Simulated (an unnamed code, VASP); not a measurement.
**TePb in two plane-wave programs**

Wanted: the spread between two codes on one cell, functional and k mesh.

Calculated with the unnamed code; plane waves, with VASP 6.6.1 beside it; single point at LDA.

## Step 1: Starting point

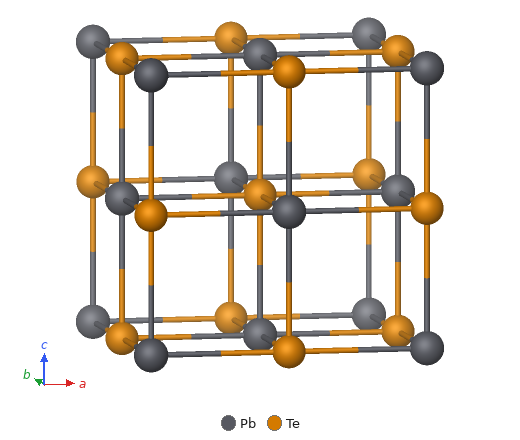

Start, viewed slightly off an axis; lead dark grey, tellurium orange. This picture shows the conventional cell, with its axes. Some periodic images of atoms are drawn too.

## Step 2: VASP: single point, LDA

A single point gives forces, pressure and levels at one fixed geometry, so differences don't come from the geometry; what else differs is listed under the comparison.

Lines of VASP's logs that name or quote its potential files are left out.

INCAR

```
SYSTEM = TePb
PREC = Accurate
ENCUT = 400
EDIFF = 1E-07
NELM = 100
ISMEAR = 0
SIGMA = 0.01
LREAL = .FALSE.
ALGO = Normal
GGA = CA
NBANDS = 16
LORBIT = 11
LWAVE = .FALSE.
LCHARG = .FALSE.
KPAR = 4
```

POSCAR

```
TePb
1.0
    0.0000000000      3.2310000000      3.2310000000
    3.2310000000      0.0000000000      3.2310000000
    3.2310000000      3.2310000000      0.0000000000
Pb Te
1 1
Direct
    0.0000000000      0.0000000000      0.0000000000
    0.5000000000      0.5000000000      0.5000000000
```

KPOINTS

```
Automatic mesh
0
Gamma
8 8 8
0 0 0
```

PAW data sets: Pb_d and Te (PBE family, release 64).

Command:

```console
mpirun -np 4 vasp_std
```

Numbers of over 12 decimals in the logs are rounded to 6 here.

Log:

```text
[banner, memory and clock lines left out]
running    4 mpi-ranks, on    1 nodes
 distrk:  each k-point on    1 cores,    4 groups
 distr:  one band on    1 cores,    1 groups

 POSCAR found type information on POSCAR PbTe
 POSCAR found :  2 types and       2 ions
|                                                                             |
|               ----> ADVICE to this user running VASP <----                  |
|                                                                             |
|     You enforced a specific xc type in the INCAR file but a different       |
|     [... a line on the potential file left out ...]
|     I HOPE YOU KNOW WHAT YOU ARE DOING!                                     |
|                                                                             |

 LDA part: xc-table for (Slater(with rela. corr.)+CA(PZ))
 , standard interpolation
 POSCAR, INCAR and KPOINTS ok, starting setup
 FFT: planning ... GRIDC
 FFT: planning ... GRID_SOFT
 FFT: planning ... GRID
 WAVECAR not read
 entering main loop
       N       E                     dE             d eps       ncg     rms          rms(c)
DAV:   1     0.142431439737E+03    0.14243E+03   -0.79120E+03   928   0.991E+02
DAV:   2     0.382545372672E-01   -0.14239E+03   -0.13885E+03  1040   0.283E+02
DAV:   3    -0.874442141643E+01   -0.87827E+01   -0.87622E+01  1208   0.777E+01
DAV:   4    -0.895164893036E+01   -0.20723E+00   -0.20720E+00  1224   0.145E+01
DAV:   5    -0.895813419241E+01   -0.64853E-02   -0.64850E-02  1288   0.200E+00    0.323E+00
DAV:   6    -0.881121313080E+01    0.14692E+00   -0.35358E-01  1368   0.561E+00    0.201E+00
DAV:   7    -0.880366634484E+01    0.75468E-02   -0.76959E-02  1240   0.197E+00    0.864E-01
DAV:   8    -0.880323827790E+01    0.42807E-03   -0.72371E-03  1152   0.823E-01    0.111E-01
DAV:   9    -0.880315228652E+01    0.85991E-04   -0.10265E-03  1512   0.277E-01    0.293E-02
DAV:  10    -0.880314804060E+01    0.42459E-05   -0.65938E-05  1176   0.795E-02    0.232E-02
DAV:  11    -0.880314953854E+01   -0.14979E-05   -0.12292E-05  1312   0.362E-02    0.885E-03
DAV:  12    -0.880314955744E+01   -0.18895E-07   -0.40474E-07  1056   0.478E-03
   1 F= -.88031496E+01 E0= -.88031496E+01  d E =-.332241E-49
```

From OUTCAR (step 2):

```text
ion  position               nearest neighbor table
   1  0.000  0.000  0.000-   2 3.23   2 3.23   2 3.23   2 3.23   2 3.23   2 3.23
   2  0.500  0.500  0.500-   1 3.23   1 3.23   1 3.23   1 3.23   1 3.23   1 3.23

  LATTYP: Found a face centered cubic cell.
 ALAT       =     6.4620000000

 Subroutine GETGRP returns: Found 48 space group operations
 (whereof 48 operations were pure point group operations)

The static configuration has the point symmetry O_h .

 Found     29 irreducible k-points:

   k-points           NKPTS =     29   k-points in BZ     NKDIM =     29   number of bands    NBANDS=     16

   dimension x,y,z NGX =    30 NGY =   30 NGZ =   30
   dimension x,y,z NGXF=    60 NGYF=   60 NGZF=   60

   ENCUT  =  400.0 eV  29.40 Ry    5.42 a.u.   7.45  7.45  7.45*2*pi/ulx,y,z

   NELECT =      20.0000    total number of electrons

 k-points in reciprocal lattice and weights: Automatic mesh
   0.00000000  0.00000000  0.00000000       0.002
   0.12500000  0.00000000  0.00000000       0.016
   0.25000000  0.00000000  0.00000000       0.016
   0.37500000  0.00000000  0.00000000       0.016
   0.50000000  0.00000000  0.00000000       0.008
   0.12500000  0.12500000  0.00000000       0.012
   0.25000000  0.12500000  0.00000000       0.047
   0.37500000  0.12500000  0.00000000       0.047
   0.50000000  0.12500000  0.00000000       0.047
[...]
-0.37500000  0.50000000  0.12500000       0.023
  -0.25000000  0.50000000  0.25000000       0.012

 average (electrostatic) potential at core
       1 -91.6013       2 -88.1034

 E-fermi :   5.4263

 k-point     1 :       0.0000    0.0000    0.0000
  band No.  band energies     occupation
    ...
      6      -6.7313      2.00000
      7      -0.3472      2.00000
      8       3.9812      2.00000
      9       3.9812      2.00000
     10       3.9812      2.00000
     11       9.3166      0.00000
     12       9.3166      0.00000
     13       9.3166      0.00000
     14      11.1223      0.00000
     15      11.1223      0.00000
    ...

 k-point     2 :       0.1250    0.0000    0.0000
  band No.  band energies     occupation
    ...
      6      -6.5970      2.00000
      7      -0.7777      2.00000
      8       4.0224      2.00000
      9       4.0224      2.00000
     10       4.2180      2.00000
     11       8.5458      0.00000
     12       8.7335      0.00000
     13       8.7335      0.00000
     14      10.9298      0.00000
     15      11.4152      0.00000
    ...

 k-point     3 :       0.2500    0.0000    0.0000
  band No.  band energies     occupation
    ...
      6      -6.2100      2.00000
      7      -1.7489      2.00000
      8       4.1507      2.00000
      9       4.1507      2.00000
     10       4.6569      2.00000
     11       7.3687      0.00000
     12       7.7133      0.00000
     13       7.7133      0.00000
     14      11.2265      0.00000
     15      12.2144      0.00000
    ...

  Total       -0.6536908     -0.6536908     -0.6536908      0.0000000      0.0000000      0.0000000
  in kB      -15.5253740    -15.5253740    -15.5253740      0.0000000      0.0000000      0.0000000
  external PRESSURE =     -15.5253740 kB  Pullay stress =       0.0000000 kB

  energy-cutoff  :      400.00
  volume of cell :       67.46
      direct lattice vectors                 reciprocal lattice vectors
     0.000000000  3.231000000  3.231000000    -0.154750851  0.154750851  0.154750851
     3.231000000  0.000000000  3.231000000     0.154750851 -0.154750851  0.154750851
     3.231000000  3.231000000  0.000000000     0.154750851  0.154750851 -0.154750851

 POSITION                                       TOTAL-FORCE (eV/Angst)
 -----------------------------------------------------------------------------------
      0.00000      0.00000      0.00000         0.000000      0.000000      0.000000
      3.23100      3.23100      3.23100        -0.000000     -0.000000     -0.000000
 -----------------------------------------------------------------------------------
    total drift:                               -0.000000      0.000000      0.000000

  FREE ENERGIE OF THE ION-ELECTRON SYSTEM (eV)
  ---------------------------------------------------
  free  energy   TOTEN  =        -8.8031495574 eV

  energy  without entropy=       -8.8031495574  energy(sigma->0) =       -8.80314956

 total charge
# of ion       s       p       d       tot
------------------------------------------
    1        1.444   0.593   9.831  11.868
    2        1.385   1.984   0.018   3.387
--------------------------------------------------
tot          2.829   2.577   9.849  15.255

[... 3 further parts left out ...]
```

The run ends at a pressure of -1.55 GPa.

## Step 3: unnamed code: single point, LDA

The unnamed code runs on its default PAW (the set named soft_2) files.

The same cell, functional (in two slightly different forms), mesh and smearing now go to the unnamed code, which takes its cutoff from its data sets.

input.yaml

```yaml
crystal:
  lattice:
    - [0.0, 3.231, 3.231]
    - [3.231, 0.0, 3.231]
    - [3.231, 3.231, 0.0]
  atoms:
    - { symbol: Pb, position: [0.0, 0.0, 0.0] }
    - { symbol: Te, position: [0.5, 0.5, 0.5] }
hamiltonian:
  xc: lda
  pseudopotentials: { kind: paw }
kpoints:
  mp_grid: { grid: [8, 8, 8] }
scf:
  occupations: { method: gaussian, width: 0.01 }
  n_extra_bands: 4
output:
  forces: true
  stress: true
  eigenvalues: true
```

Command:

```console
dft run input.yaml --threads 2 --pin off --max-ram 4608MiB --backend cpu --events-out ev --progress --plain --runs-dir out
```

Log:

```text
scf.n_extra_bands = 4 over 15 filled bands (N_el = 30.0): the run solves 19 bands
Engine: dft, x86_64-unknown-linux-gnu
Pseudopotentials: kind: paw
Pseudopotential: Pb, paw, valence charge 14, recommended cutoff 420 eV (normal), Pb.paw
Pseudopotential: Te, paw, valence charge 16, recommended cutoff 420 eV (normal), Te.paw
Functional definition: SPW92
  exchange = slater_x
  correlation = pw_c
Crystal: 2 atoms, lattice volume = 67.459 Å³
Basis set: ecut = 420 eV, 1363 PW (Γ)
Bands: 19, of which v1, the nominal top of the filled ones, is band 15 counted from 1 (14 counted from 0)
Symmetry: 48 space group operations
Space group: Fm-3m (ITA 225), of the structure as read, at distance tolerance 4.1e-5 Å
k-points: 29 of 512
Non-local potential: Pb, projectors of the file, l = 0: 2, l = 1: 2, l = 2: 2, l = 3: 2
Non-local potential: Te, projectors of the file, l = 0: 2, l = 1: 2, l = 2: 2, l = 3: 2
PAW form: soft (Blöchl's): semilocal exchange-correlation on the pseudo side does not see the compensation charge
PAW frozen core: Pb, regenerated for the run's functional, and the local potential with it (the file was generated under x = pbe(κ = 0.804, μ = 0.219515), c = pbe(β = 0.066725))
PAW frozen core: Te, regenerated for the run's functional, and the local potential with it (the file was generated under x = pbe(κ = 0.804, μ = 0.219515), c = pbe(β = 0.066725))
PAW one-centre angular grid: Pb, 590 points (default); XC on 64 Gauss nodes
PAW one-centre angular grid: Te, 590 points (default); XC on 64 Gauss nodes
Initial density: superposition of atomic densities (neutral atoms: chi_scale 0, normalization atom), corrected by the library's trained network
Initial wavefunctions: pseudopotential atomic-orbital guess
Functional: x = slater, c = lda
SCF iter   1: F=—  HF=-18430.259858 eV  |F-HF|=—  |Δ(HF+E_count)|=         —  Δρ=4.28e-3  dr2=7.19e-3  ethr=1.77e-3  ⟨swp⟩=6.9  Hψ=2925  notcnv=0
preconditioner: auto → none  [insulator: Δε(μ)=0.638 eV  Ē_g=14.618 eV  σ=0.010 eV  W_gap=1.00  n_scr=14 (ndim 8)  ℏωp=20.2 eV  f_vac=0.014  D(μ)=0.00/eV (n_scr^D=0)  ε∞_Penn≈2.9]
SCF iter   2: F=—  HF=-18430.255324 eV  |F-HF|=—  |Δ(HF+E_count)|=   4.53e-3  Δρ=1.80e-3  dr2=1.08e-3  ethr=2.40e-5  ⟨swp⟩=3.2  Hψ=1304  notcnv=0
SCF iter   3: F=—  HF=-18430.255173 eV  |F-HF|=—  |Δ(HF+E_count)|=   1.50e-4  Δρ=4.81e-4  dr2=3.22e-4  ethr=3.61e-6  ⟨swp⟩=2.4  Hψ=974  notcnv=0
SCF iter   4: F=—  HF=-18430.255076 eV  |F-HF|=—  |Δ(HF+E_count)|=   9.76e-5  Δρ=1.51e-4  dr2=9.88e-6  ethr=1.07e-6  ⟨swp⟩=2.4  Hψ=855  notcnv=0
SCF iter   5: F=—  HF=-18430.255074 eV  |F-HF|=—  |Δ(HF+E_count)|=   1.32e-6  Δρ=3.05e-5  dr2=6.98e-7  ethr=3.29e-8  ⟨swp⟩=2.2  Hψ=976  notcnv=0
SCF iter   6: F=-18430.255074 eV  HF=-18430.255074 eV  |F-HF|=1.49e-9  |Δ(HF+E_count)|=   3.79e-7  Δρ=5.67e-6  dr2=1.52e-8  ethr=3.33e-10  ⟨swp⟩=6.1  Hψ=2794  notcnv=0
SCF 1 converged in 6 iterations: F = -18430.255074 eV  dr2 = 1.52e-8
  greatest PAW one-centre occupation: 0.999 electrons in one spin orbital (limit 2), on the Te atom at site 1 (counted from 0), in its partial waves of l = 2
SCF converged after 6 iterations
Free energy (F): -18430.255074 eV
Harris-Foulkes:  -18430.255074 eV  (|F-HF|=1.49e-9)
Internal energy: -18430.255074 eV  (E = F + TS)
E sigma→0 (E₀):  -18430.255074 eV
Fermi energy:    8.666189 eV
--- Per-component energies (eV) ---
  E_band       = -325.077763
  E_kinetic    = 469.895930
  E_local      = -2396.492606  (includes V_loc(G=0)·N_el)
  E_nonlocal   = 49.372012
  E_hartree    = 1253.903320
  E_xc         = -343.350178
  E_vxc        = -238.751637  (∫ρ·V_xc dr)
  E_paw        = -14611.265174  (= ΣΔE_a)
  E_vpaw       = -716.909896  (= ΣTr[D̂ρ^β])
  E_aug_tail   = -0.000162  (compensation charges beyond the density's cutoff)
  E_ewald      = -2852.919164
  E_core_change = 0.600948  (= ΣΔE_core)
  E_smearing   = -0.000000  (= −TS)
  E_closure    = 0.000000  (closes the sum)
  Σ components = -18430.255074   (vs F -18430.255074, Δ=0.00e0)
--- Forces (eV/Å), atoms counted from 1 ---
  atom   1  Pb    -0.00000000     0.00000000     0.00000000
  atom   2  Te     0.00000000    -0.00000000     0.00000000
  max |Σ_I F_I| component: 3.88e-29 eV/Å
--- Stress (GPa, compression-positive) ---
       -1.708448      -0.000000       0.000000
       -0.000000      -1.708448      -0.000000
        0.000000      -0.000000      -1.708448
  P = ⅓ Tr σ = -1.7084 GPa (-17.084 kbar)
--- Band table (eV; the first three rows and the last of 29) ---
  k-point 0: bands = [... 11 lower, 2.6175, 7.0242, 7.0242, 7.0242, 12.3505, 12.3505, 12.3505, 14.2036]
  k-point 1: bands = [... 11 lower, 2.1975, 7.0653, 7.0653, 7.2530, 11.5788, 11.7735, 11.7735, 13.9988]
  k-point 2: bands = [... 11 lower, 1.2445, 7.1928, 7.1928, 7.6816, 10.3996, 10.7588, 10.7588, 14.2871]
  k-point 28: bands = [... 11 lower, 0.2873, 4.5732, 4.5732, 8.0143, 9.9492, 13.5443, 13.5443, 15.1477]
```

It took 1.3 s on 2 threads of Intel Xeon Platinum 8259CL at 2.50GHz (Skylake/Cascade Lake), shared host; peak memory 0.41 GiB; 2.3 s of CPU time.

The column dr2 measures how far the density is from self-consistency, as an energy; F and HF (Harris–Foulkes) agree once it is small.

The run ends at a pressure of -1.71 GPa.

## Step 4: Side by side

Known differences besides the PAW data sets themselves: the two LDA forms differ slightly; the data sets hold 30 valence electrons in the unnamed code (default PAW (the set named soft_2) files) and 20 in VASP; the cutoff is 420 eV in the unnamed code and 400 eV in VASP; the unnamed code makes its cores anew for this functional, VASP keeps those of its PBE data sets. Total energies have different zeros and are not compared.

Both answers:

| quantity | unnamed code | VASP | difference |
| --- | --- | --- | --- |
| pressure (GPa) | -1.71 | -1.55 | -0.16 |
| gap on the k mesh (eV) | 0.651 | 0.635 | +0.015 |

## Step 5: Summary of results

```
difference in gap on the k mesh (single point, LDA) : 0.015 eV
```

**Reading.** The difference in gap on the k mesh is 0.015 eV (single point, LDA), within the 0.08 eV picked in this series as the mark of a large difference. How closely two codes agree says nothing of how well the functional describes the real material.

[Lines on the potential files, build, host, timing and source positions are cut from VASP's logs without a mark.]

[Logs are printed without paths, hosts, clocks, repeated set-up lines and the standing remarks that a program may print on its own settings, such as how far it seeks lower states.]

[Hosts, paths, dates, database ids (printed as entryN), source tags and the programs' standing remarks are cut or masked in the printed files.]
